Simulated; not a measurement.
# AlGe+ (singlet): correlated methods under varied settings at distance Ge1–Al2 = 4.981 Å

What do other methods and options give for AlGe+ (singlet) at this geometry, and how long do they take?

The runs use an electronic-structure code, Gaussian basis; the settings change from run to run.

17 further runs of the same task are left out: 15 that didn't finish, 2 set aside as unsound or not needed.

## 1. The system

The geometry derives from a PBE0/def2-TZVP stationary point (not a proven minimum). One bond is set to the value named and the two fragments are kept rigid. No spin-orbit coupling is included. The filled d shell of Ge may be among the frozen orbitals whatever the setting's name suggests; the logs give the count.

2 atoms, charge 1, spin multiplicity 1.

Atoms are counted from 1 here; the program's logs count them from 0.

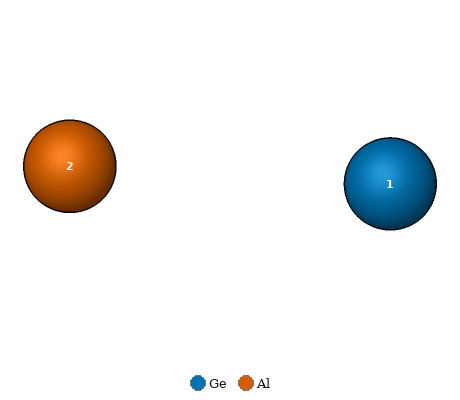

The structure; germanium blue, aluminium orange; atoms are numbered from 1 in the order of the file.

## 2. CCSD on RHF/def2-TZVP

Contents of in.yaml:

```yaml
crystal:
  periodic: [false, false, false]
  atoms:
    - {symbol: Ge, position_ang: [0.000000, 0.000000, 0.000000]}
    - {symbol: Al, position_ang: [0.000000, 0.000000, 4.981000]}
basis:
  gaussian: {orbitals: def2-TZVP}
total_charge: 1
magnetization: {spin_polarized: false}
correlation: {method: ccsd, electrons: valence}
```

Launch:

```sh
$ dft run in.yaml --threads 1 --pin off --events-out ev --progress --plain --max-ram 2393MiB
```

Standard output, shortened:

```text
Functional definition: HF
  name "HF"
  cite "Fock, Z. Phys. 61, 126 (1930) doi:10.1007/BF01340294"
  parent pbe
[...]
545 factors; integrals over basis functions are off by at most 8.4e-4 eV
[...]
mean field -63047.37893052 eV, -2316.9484406482 hartree, gradient 3.2e-6 eV, S^2 0.000000; 9 other end points of the search recorded, 0 dependent functions left out; unrestricted orbitals would lower it
[...]
determinant -63047.37893052 eV, -2316.9484406482 hartree, with singles and doubles -63054.16971636 eV, -2317.1979974248 hartree
determinant -63046.79614717 eV, -2316.9270237553 hartree, with singles and doubles -63053.63120930 eV, -2317.1782076555 hartree
determinant -63047.37893052 eV, -2316.9484406482 hartree, with singles and doubles -63054.15900583 eV, -2317.1976038200 hartree
determinant -63046.79614717 eV, -2316.9270237553 hartree, with singles and doubles -63053.68607697 eV, -2317.1802240053 hartree
14 core orbitals not correlated: weight in the atoms' cores, before any rotation towards them, 1.000 or more for the frozen orbitals, at most 0.000 for the correlated occupied ones
reference -63047.37893052 eV, -2316.9484406482 hartree; 8, 8 occupied and 63, 63 virtual orbitals, 545 factors
second order -6.08818218 eV of doubles, -0.00000000 eV of singles
cycle   1  -6.78007818 eV  change   -2.9e-6 eV  update   5.7e-6
Total energy: -63054.15900870 eV, -2317.1976039256 hartree
```

Wall time 7.5 s (1 thread of Arm Neoverse V1, shared host).

From the report: correlation -6.7801 eV; T1 0.012; largest double amplitude 0.18.

## 3. CCSD(T) on RHF/cc-pVDZ

Contents of in.yaml:

```yaml
crystal:
  periodic: [false, false, false]
  atoms:
    - {symbol: Ge, position_ang: [0.000000, 0.000000, 0.000000]}
    - {symbol: Al, position_ang: [0.000000, 0.000000, 4.981000]}
basis:
  gaussian: {orbitals: cc-pVDZ}
total_charge: 1
magnetization: {spin_polarized: false}
hamiltonian: {pseudopotentials: {relativity: scalar}}
correlation: {method: ccsd_t, electrons: outside_noble_gas}
```

Same command.

Standard output, shortened:

```text
Functional definition: HF
  name "HF"
  cite "Fock, Z. Phys. 61, 126 (1930) doi:10.1007/BF01340294"
  parent pbe
[...]
511 factors; integrals over basis functions are off by at most 1.8e-4 eV
[...]
mean field -63523.05166316 eV, -2334.4290911502 hartree, gradient 3.1e-6 eV, S^2 0.000000; 10 other end points of the search recorded, 0 dependent functions left out; unrestricted orbitals would lower it
determinant -63523.05166316 eV, -2334.4290911502 hartree, with singles and doubles -63526.11482170 eV, -2334.5416601501 hartree
determinant -63522.47284377 eV, -2334.4078199301 hartree, with singles and doubles -63525.57460412 eV, -2334.5218075205 hartree
determinant -63523.05166316 eV, -2334.4290911502 hartree, with singles and doubles -63526.13720176 eV, -2334.5424826023 hartree
determinant -63522.47284377 eV, -2334.4078199301 hartree, with singles and doubles -63525.71416296 eV, -2334.5269362131 hartree
[...]
19 core orbitals not correlated: weight in the atoms' cores, before any rotation towards them, 1.000 or more for the frozen orbitals, at most 0.000 for the correlated occupied ones
reference -63523.05166316 eV, -2334.4290911502 hartree; 3, 3 occupied and 23, 23 virtual orbitals, 511 factors
second order -2.09173786 eV of doubles, -0.00000000 eV of singles
cycle   1  -3.08554020 eV  change   -1.6e-6 eV  update   2.1e-6
perturbative correction -0.06314812 eV, -0.0023206504 hartree
Total energy: -63526.20035148 eV, -2334.5448033116 hartree
Relativity: scalar
```

Run time: 2 s. Hardware: 1 thread of Arm Neoverse V1, shared host.

From the report: correlation -3.1487 eV; T1 0.023; largest double amplitude 0.21.

## 4. NEVPT4(SD)(4,6)/cc-pVDZ

Contents of in.yaml:

```yaml
crystal:
  periodic: [false, false, false]
  atoms:
    - {symbol: Ge, position_ang: [0.000000, 0.000000, 0.000000]}
    - {symbol: Al, position_ang: [0.000000, 0.000000, 4.981000]}
basis:
  gaussian: {orbitals: cc-pVDZ, point_charges: [{charge: 0.50, position_ang: [3.407, -0.388, -0.796]}]}
total_charge: 1
correlation: {method: fic_nevpt4_sd, electrons: outside_noble_gas, active_space: {window: {electrons: 4, orbitals: 6}}}
```

Same command.

Standard output, shortened:

```text
Functional definition: HF
  name "HF"
  cite "Fock, Z. Phys. 61, 126 (1930) doi:10.1007/BF01340294"
  parent pbe
[...]
511 factors; integrals over basis functions are off by at most 1.8e-4 eV
[...]
mean field -63045.34743028 eV, -2316.8737843914 hartree, gradient 2.2e-6 eV, S^2 0.000000; 8 other end points of the search recorded, 0 dependent functions left out; unrestricted orbitals would lower it
reference -63045.34743028 eV, -2316.8737843914 hartree; 22, 22 occupied and 23, 23 virtual orbitals, 511 factors
state -63046.75795411 eV, -2316.9256201861 hartree
state -63046.75795411 eV, -2316.9256201861 hartree; corrected -63048.51103458 eV, -2316.9900447051 hartree
Total energy: -63048.51103458 eV, -2316.9900447051 hartree
```

Run time: 2.4 s. Hardware: 1 thread of Arm Neoverse V1, shared host.

From the report: 225 determinants; active occupations 1.88, 1.23, 0.78, 0.04, 0.04, 0.04.

## 5. MP2 on RHF/cc-pVDZ

Contents of in.yaml:

```yaml
crystal:
  periodic: [false, false, false]
  atoms:
    - {symbol: Ge, position_ang: [0.000000, 0.000000, 0.000000]}
    - {symbol: Al, position_ang: [0.000000, 0.000000, 4.981000]}
basis:
  gaussian: {orbitals: cc-pVDZ}
total_charge: 1
magnetization: {spin_polarized: false}
correlation: {method: mp2, electrons: outside_noble_gas}
```

Same command.

Standard output, shortened:

```text
Functional definition: HF
  name "HF"
  cite "Fock, Z. Phys. 61, 126 (1930) doi:10.1007/BF01340294"
  parent pbe
[...]
511 factors; integrals over basis functions are off by at most 1.8e-4 eV
[...]
mean field -63046.52044679 eV, -2316.9168919532 hartree, gradient 2.6e-6 eV, S^2 0.000000; 10 other end points of the search recorded, 0 dependent functions left out; unrestricted orbitals would lower it
19 core orbitals not correlated: weight in the atoms' cores, before any rotation towards them, 1.000 or more for the frozen orbitals, at most 0.000 for the correlated occupied ones
reference -63046.52044679 eV, -2316.9168919532 hartree; 3, 3 occupied and 23, 23 virtual orbitals, 511 factors
second order -2.09399172 eV of doubles, -0.00000000 eV of singles
Total energy: -63048.61443851 eV, -2316.9938447296 hartree
```

Wall time 1.2 s (1 thread of Arm Neoverse V1, shared host).

## 6. CCSD(T) on UHF/cc-pVDZ

Contents of in.yaml:

```yaml
crystal:
  periodic: [false, false, false]
  atoms:
    - {symbol: Ge, position_ang: [0.000000, 0.000000, 0.000000]}
    - {symbol: Al, position_ang: [0.000000, 0.000000, 4.981000]}
basis:
  gaussian: {orbitals: cc-pVDZ, fitting: {mean_field: def2-universal-jkfit}, point_charges: [{charge: 0.50, position_ang: [4.462, -0.709, 0.611]}]}
total_charge: 1
magnetization: {spin_polarized: true, initial_magnetization: 0}
correlation: {method: ccsd_t, electrons: all, diis_vectors: 4}
```

Same command.

Standard output, shortened:

```text
Functional definition: HF
  name "HF"
  cite "Fock, Z. Phys. 61, 126 (1930) doi:10.1007/BF01340294"
  parent pbe
[...]
394 factors; integrals over basis functions are off by at most 5.2e-2 eV
[...]
mean field -63046.39050647 eV, -2316.9121167345 hartree, gradient 2.4e-6 eV, S^2 1.024407; 19 other end points of the search recorded, 0 dependent functions left out
determinant -63046.39050647 eV, -2316.9121167345 hartree, with singles and doubles -63049.69612075 eV, -2317.0335958186 hartree
determinant -63046.27218077 eV, -2316.9077683450 hartree, with singles and doubles -63049.58719379 eV, -2317.0295928268 hartree
determinant -63046.13915285 eV, -2316.9028796591 hartree, with singles and doubles -63049.46585939 eV, -2317.0251338696 hartree
determinant -63045.27990896 eV, -2316.8713030287 hartree, with singles and doubles -63049.05704950 eV, -2317.0101103832 hartree
[...]
determinant -63046.39050647 eV, -2316.9121167345 hartree, with singles and doubles -63049.73086985 eV, -2317.0348728243 hartree
determinant -63046.27218077 eV, -2316.9077683450 hartree, with singles and doubles -63049.62116440 eV, -2317.0308412234 hartree
determinant -63046.13915285 eV, -2316.9028796591 hartree, with singles and doubles -63049.49063297 eV, -2317.0260442819 hartree
determinant -63044.72627901 eV, -2316.8509575031 hartree, with singles and doubles -63048.57754643 eV, -2316.9924889705 hartree
reference -63046.39050647 eV, -2316.9121167345 hartree; 22, 22 occupied and 23, 23 virtual orbitals, 394 factors
second order -2.42598383 eV of doubles, -0.00000000 eV of singles
cycle   1  -3.34035921 eV  change    4.2e-6 eV  update   4.9e-6
perturbative correction -0.14466391 eV, -0.0053163008 hartree
WARN: the results are in doubt because among natural orbitals the method converges to other amplitudes
Total energy: -63049.87552960 eV, -2317.0401889721 hartree
In doubt: among natural orbitals the method converges to other amplitudes
```

It took 59 s on 1 thread of Arm Neoverse V1, shared host.

From the report: ⟨S²⟩ of the determinant 1.024 (pure singlet: 0.00); correlation -3.4850 eV; T1 0.005; largest double amplitude 0.28. The determinant is far from a pure spin state, so its energy mixes those of several spin states (harmless only where they are near-degenerate, as at dissociation). The program marks this result as in doubt; its last lines say why.

## 7. All runs side by side

Where basis and cores are those of an earlier FCI/cc-pVDZ run (-63049.7189 eV), and the state is the same kind, the miss against it is given. † marks a result that the program doubts.

```
                                           level         correlated  functions  energy (eV)  from FCI (meV)   time
                           CCSD on RHF/def2-TZVP            valence         85  -63054.1590                  7.5 s
         CCSD(T) on RHF/cc-pVDZ (relativity set)  outside noble gas         45  -63526.2004                    2 s
 NEVPT4(SD)(4,6)/cc-pVDZ (beside a point charge)  outside noble gas         45  -63048.5110                  2.4 s
                              MP2 on RHF/cc-pVDZ  outside noble gas         45  -63048.6144          1104.5  1.2 s
CCSD(T) on UHF/cc-pVDZ (beside a point charge) †                all         45  -63049.8755                   59 s
```

## 8. What came out

| quantity | value |
| --- | --- |
| runs | 5 |
| quickest | MP2 on RHF/cc-pVDZ, 1.2 s |
| slowest | CCSD(T) on UHF/cc-pVDZ (beside a point charge) †, 59 s |

In words: Total energies in different bases, with other cores or another treatment of relativity can't be set against each other. CCSD(T) on UHF/cc-pVDZ (beside a point charge) † took 48 times as long as MP2 on RHF/cc-pVDZ; the jobs differ in more than the method.
